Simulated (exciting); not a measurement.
## A series of single points on W

System: W (1 atom in the cell).
Method: Kohn-Sham DFT of a periodic cell, PBE, all-electron LAPW+lo, shipped species files, no spin polarisation (exciting sodium).

The 7 runs differ only in the geometry, by an even scaling of the cell at fixed fractional positions. The structure derives from an entry of the Crystallography Open Database.

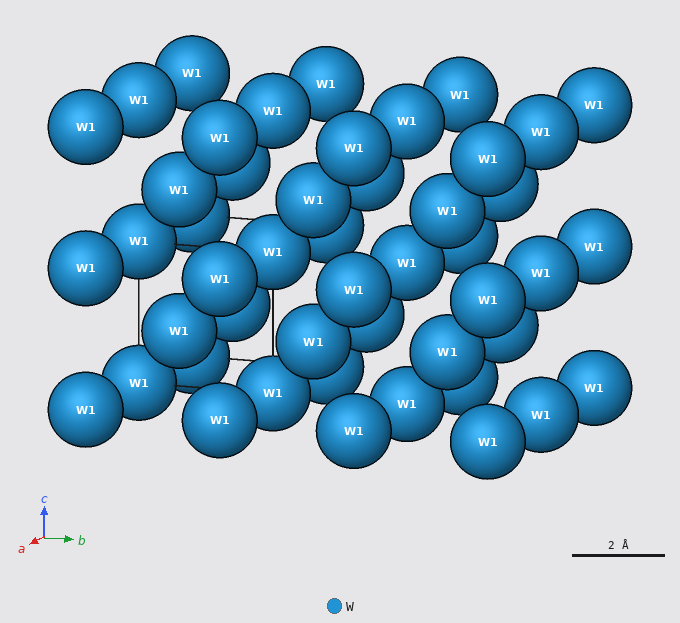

Figure 1. The structure of run 4 (spheres-only view of the cell 2 times as large as that of the calculation, set on its symmetry axes, repeated 2 × 3 × 2, seen slightly off an axis; atoms are numbered from 1 in the order of the input).

**Input of run 4**
```
<input>
  <title>W</title>
  <structure speciespath="./" tshift="false">
    <crystal scale="1">
      <basevect>-2.990198684671 2.990198684671 2.990198684671</basevect>
      <basevect>2.990198684671 -2.990198684671 2.990198684671</basevect>
      <basevect>2.990198684671 2.990198684671 -2.990198684671</basevect>
    </crystal>
    <species speciesfile="W.xml" rmt="2.3">
      <atom coord="0.000000000000 0.000000000000 0.000000000000"/>
    </species>
  </structure>
  <groundstate do="fromscratch" ngridk="12 12 12" rgkmax="9" gmaxvr="14" lmaxapw="10" lmaxmat="10" lmaxvr="8" xctype="GGA_PBE" stype="Fermi Dirac" swidth="0.00183747" nempty="12" ValenceRelativity="iora*" epsengy="1e-05" epspot="1e-05" maxscl="60" tforce="true" outputlevel="normal"/>
</input>
```

Command:
```bash
OMP_NUM_THREADS=1 exciting_smp
```

Run 5 has the same physical settings and fractional positions; its lattice vectors (Å) are:
```
  -1.592824    1.592824    1.592824
   1.592824   -1.592824    1.592824
   1.592824    1.592824   -1.592824
```

**Results, with one run withheld**

```csv
run,volume per atom (Å³),"free energy per atom, from the lowest run given (meV)"
1,14.897,99.51
2,15.214,51.48
3,15.531,18.39
4,15.848,0.11
5,16.165,?
6,16.482,0.00
7,16.798,16.01
```

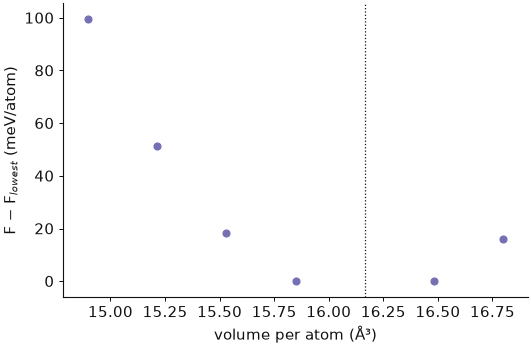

Figure 2. Free energy per atom of the runs given; the dotted line marks run 5.

What should run 5 give?

A cubic polynomial in V^(−2/3) (the Birch–Murnaghan form), fitted to the 6 runs given, misses them by at most 0.22 meV per atom. With x = V^(−2/3) − 0.15901 Å⁻², it reads F = 3.3295 + 7085.2 x + 1.382e+06 x² + 5.4534e+05 x³ (meV per atom). At run 5 it gives −5.76 meV per atom, and the run itself gives −5.99. The fit has its minimum at 16.161 Å³ per atom, where V d²F/dV² gives 297 GPa: the bulk modulus at this level, since symmetry fixes the shape and the positions.

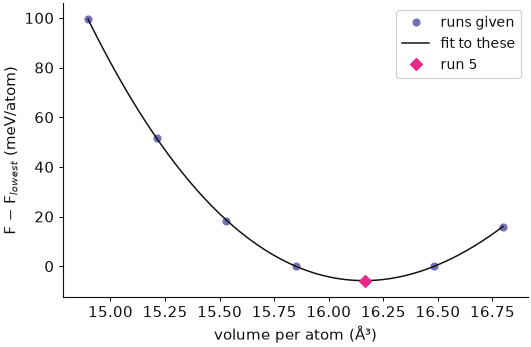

Figure 3. The fit and the withheld run.

**Some lines of the output (run 5)**
```
[...]
 Absolute change in total energy   (target) :  0.253661E-03  ( 0.100000E-04)
 Total energy                               :    -16166.13706850
 Fermi energy                               :         0.55709419
 DOS at Fermi energy (states/Ha/cell)       :        16.14834730
 Absolute change in total energy   (target) :  0.107204E-04  ( 0.100000E-04)
 Total energy                               :    -16166.13706731
 Fermi energy                               :         0.55709420
 DOS at Fermi energy (states/Ha/cell)       :        16.14832581
 Absolute change in total energy   (target) :  0.119424E-05  ( 0.100000E-04)
 Total energy                               :    -16166.13705989
 DOS at Fermi energy (states/Ha/cell)       :        16.14831558
 Absolute change in total energy   (target) :  0.741735E-05  ( 0.100000E-04)
 Total energy                               :    -16166.13706341
 DOS at Fermi energy (states/Ha/cell)       :        16.14831594
```

Notes: Spin–orbit coupling is left out, which matters for W.

Wall time of the runs: PBE single point, 26 s; PBE equation of state (6 runs), 25 to 30 s each. They ran on one thread of Arm Neoverse V2. Each time covers all that its run computed. The hosts were shared with other jobs, which can slow a run.
